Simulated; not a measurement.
# AlN: a line through a two-coordinate scan, part 2 of 2

Aim: follow the energy of AlN (P6_3/mmc, No. 194; 4 atoms in the cell) along one coordinate, volume per atom, with the other held at c/a of the conventional cell = 1.234.

DFT PBEsol, scalar-relativistic, plane waves, PAW.

## Step 11: Point (10.712 Å³, 1.234)

input.yaml reads:

```yaml
crystal:
  lattice:
    - [3.4222731518, 0.0, 0.0]
    - [-1.7111365759, 2.9637754881, 0.0]
    - [0.0, 0.0, 4.2244539786]
  atoms:
    - { symbol: Al, position: [0.3333333333, 0.6666666667, 0.75] }
    - { symbol: Al, position: [0.6666666667, 0.3333333333, 0.25] }
    - { symbol: "N", position: [0.3333333333, 0.6666666667, 0.25] }
    - { symbol: "N", position: [0.6666666667, 0.3333333333, 0.75] }
basis:
  ecutwfc: 520.0
kpoints:
  mp_grid: { grid: [9, 9, 6] }
hamiltonian:
  xc: pbesol
scf:
  occupations: { method: gaussian, width: 0.05 }
output:
  forces: true
  stress: true
  eigenvalues: true
  write_density: true
  write_potential: true
  elf: true
  volumetric_format: npy
```

Command:

```bash
$ dft run input.yaml --threads 1 --pin off --max-ram 2048MiB --backend cpu --events-out ev --progress --plain --runs-dir out
```

Output, shortened:

```text
[...]
SCF converged after 6 iterations
Free energy (F): -1811.342968 eV
[...]
E sigma→0 (E₀):  -1811.342968 eV
Fermi energy:    9.262310 eV
[...]
--- Forces (eV/Å), atoms counted from 1 ---
  atom   1  Al     0.00000000    -0.00000000     0.00000000
  atom   2  Al     0.00000000     0.00000000     0.00000000
  atom   3  N      0.00000000     0.00000000     0.00000000
  atom   4  N     -0.00000000    -0.00000000     0.00000000
[...]
--- Stress (GPa, compression-positive) ---
      -18.176726       0.000000      -0.000000
        0.000000     -18.176726       0.000000
       -0.000000       0.000000     -13.798271
  P = ⅓ Tr σ = -16.7172 GPa (-167.172 kbar)
--- Band table (eV; the first three rows and the last of 48) ---
  k-point 0: bands = ["-8.1931", "-4.7699", "1.5781", "4.8663", "4.8663", "6.5752", "6.5752", "7.9064", "10.6183", "11.6708", "15.6336", "15.6336"]
[...]
```

Wall time 0.78 s (1 thread of AMD EPYC 9R45 (Zen 5), shared host); peak memory 0.38 GiB.

Energy on the map's scale: 55 meV/atom.

## Step 12: Variant: occupations.method tetrahedron, width left out

input.yaml, as its differences from that of step 11:

```diff
@@ -17,10 +17,6 @@
 scf:
-  occupations: { method: gaussian, width: 0.05 }
+  occupations: { method: tetrahedron }
 output:
   forces: true
+  eigenvalues: true
   stress: true
-  eigenvalues: true
-  write_density: true
-  write_potential: true
-  elf: true
-  volumetric_format: npy
```

Command:

```bash
$ dft run input.yaml --threads 1 --pin off --max-ram 2048MiB --backend cpu --events-out ev --progress --plain --runs-dir out
```

Output, shortened:

```text
Warning: output.forces, output.stress, relax.cell or npt_langevin: where a Kohn–Sham band that disperses or a degenerate level is filled in part under the method tetrahedron, the forces or the stress that this run publishes need not agree with its energy (scf.occupations.method in the [...]
Warning: RAYON_NUM_THREADS=1 ignored (pool sized by the plan → 1); use --threads N
[...]
[... 4 set-up lines as earlier in the session ...]
[...]
Crystal: 4 atoms, lattice volume = 42.848 Å³
Basis set: ecut = 520 eV, 1143 PW (Γ), exchange–correlation on 54×54×64 points (8 copies of the dense FFT grid, shifted against one another)
Bands: 12, of which v1, the nominal top of the filled ones, is band 8 counted from 1 (7 counted from 0)
[... 2 set-up lines as earlier in the session ...]
k-points: 48 of 486
[...]
SCF iter   5: F=-1811.342968 eV  HF=-1811.342968 eV  |F-HF|=2.06e-10  |Δ(HF+E_count)|=   2.65e-7  Δρ=4.66e-6  dr2=4.68e-9  ethr=6.25e-10  ⟨swp⟩=4.0  Hψ=1892  notcnv=0
[...]
SCF converged after 5 iterations
Stability not checked: this state was not tested for a lower state beside it, because cold or Methfessel-Paxton smearing, or corrected tetrahedra, fill the levels in a way that the test cannot read (fill_not_monotonic; see scf.lower_state_search)
Free energy (F): -1811.342968 eV
[...]
E sigma→0 (E₀):  -1811.342968 eV
Fermi energy:    7.906333 eV
[...]
--- Forces (eV/Å), atoms counted from 1 ---
  atom   1  Al     0.00000000    -0.00000000     0.00000000
  atom   2  Al    -0.00000000     0.00000000     0.00000000
  atom   3  N      0.00000000     0.00000000     0.00000000
  atom   4  N     -0.00000000    -0.00000000     0.00000000
[...]
--- Stress (GPa, compression-positive) ---
      -18.176906       0.000000      -0.000000
        0.000000     -18.176906       0.000000
       -0.000000       0.000000     -13.798604
  P = ⅓ Tr σ = -16.7175 GPa (-167.175 kbar)
--- Band table (eV; the first three rows and the last of 48) ---
  k-point 0: bands = ["-8.1931", "-4.7700", "1.5781", "4.8663", "4.8663", "6.5752", "6.5752", "7.9063", "10.6183", "11.6708", "15.6336", "15.6336"]
[...]
```

Run time: 0.58 s. Hardware: 1 thread of AMD EPYC 9R45 (Zen 5), shared host; peak memory 0.38 GiB.

| run | ending | energy change | pressure (GPa) | gap (eV) | force (eV/Å) | cycles | time |
| --- | --- | --- | --- | --- | --- | --- | --- |
| step 11 | converged | 0 | -16.7 | 2.71 | 0.00 | 6 | 0.78 s |
| variant | converged | 0.0 meV/atom (σ→0) | -16.7 | 2.71 | 0.00 | 5 | 0.58 s |

The changed input (smearing) leaves the energy the same to the digits printed.

## Step 13: Grid point (10.946 Å³, 1.234)

input.yaml, as its differences from that of step 11:

```diff
@@ -2,5 +2,5 @@
   lattice:
-    - [3.4222731518, 0.0, 0.0]
-    - [-1.7111365759, 2.9637754881, 0.0]
-    - [0.0, 0.0, 4.2244539786]
+    - [3.4470133346, 0.0, 0.0]
+    - [-1.7235066673, 2.985201115, 0.0]
+    - [0.0, 0.0, 4.2549932603]
   atoms:
@@ -22,5 +22 @@
   eigenvalues: true
-  write_density: true
-  write_potential: true
-  elf: true
-  volumetric_format: npy
```

Command:

```bash
$ dft run input.yaml --threads 1 --pin off --max-ram 2048MiB --backend cpu --events-out ev --progress --plain --runs-dir out
```

Output, shortened:

```text
[...]
SCF converged after 6 iterations
Free energy (F): -1811.236316 eV
[...]
E sigma→0 (E₀):  -1811.236316 eV
Fermi energy:    8.936498 eV
[...]
--- Forces (eV/Å), atoms counted from 1 ---
  atom   1  Al    -0.00000000    -0.00000000     0.00000000
  atom   2  Al     0.00000000     0.00000000    -0.00000000
  atom   3  N      0.00000000     0.00000000     0.00000000
  atom   4  N      0.00000000    -0.00000000    -0.00000000
[...]
--- Stress (GPa, compression-positive) ---
      -21.256052       0.000000      -0.000000
        0.000000     -21.256052       0.000000
       -0.000000       0.000000     -16.690374
  P = ⅓ Tr σ = -19.7342 GPa (-197.342 kbar)
--- Band table (eV; the first three rows and the last of 48) ---
  k-point 0: bands = ["-8.2828", "-4.9623", "1.4536", "4.6791", "4.6791", "6.3649", "6.3649", "7.6580", "10.2150", "11.2590", "15.2796", "15.2796"]
[...]
```

Wall time 0.93 s (1 thread of AMD EPYC 9R45 (Zen 5), shared host); peak memory 0.37 GiB.

Energy on the map's scale: 81 meV/atom.

## Step 14: What came out

The summary covers parts 1 to 2.

```
volume per atom (Å³)  step  energy (meV/atom)  slope (meV/atom per Å³)  pressure (GPa)  band gap on the k-mesh (eV)
               8.601     3                115                     −218            34.9                         4.25
               8.835     4                 71                     −163            26.1                         4.07
               9.070     5                 38                     −114            18.3                         3.89
               9.304     6                 17                      −71            11.4                         3.71
               9.539     –                4.6                      −32             5.2                         3.54
               9.773     7                1.1                        2            −0.3                         3.37
              10.008     8                  5                       32            −5.1                         3.20
              10.242     9                 16                       59            −9.5                         3.03
              10.477    10                 33                       83           −13.3                         2.87
              10.712    11                 55                      104           −16.7                         2.71
              10.946    13                 81                      123           −19.7                         2.56
```

Energies count from the relaxed crystal. Rows without a step come from runs not printed here or follow by symmetry. Slopes come from the forces (and the stress, where the cell changes), not from differences of energies.

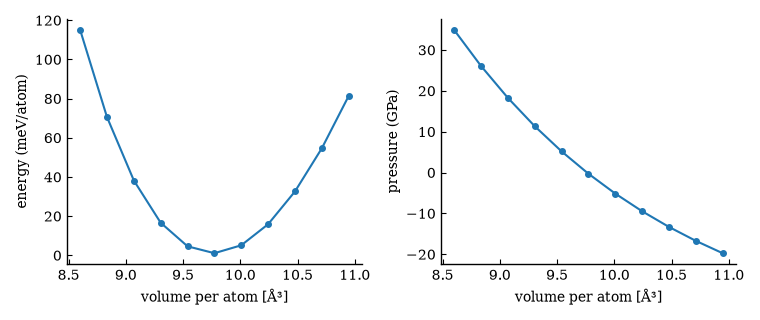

Energy and pressure along the line.

| run | outcome |
| --- | --- |
| step 12, run with occupations.method tetrahedron, width left out (against step 11) | 0.0 meV/atom |

In words: Along the line the energy is lowest at 9.773 Å³, 1.1 meV/atom from the zero. A fit to energies and slopes at the lowest point and its two neighbours puts the minimum at 9.7606 Å³, with a curvature of about 140 meV/atom per (Å³)². V·d²E/dV² there is about 220 GPa, a bulk modulus under this line's constraint. The highest point computed, at 8.601 Å³, lies 114 meV/atom above the lowest. This is one cut through a surface in two coordinates; the map's lowest point lies off it.

These are semilocal Kohn-Sham gaps, which aren't the measured quantity. Such gaps usually fall short of the measured ones.
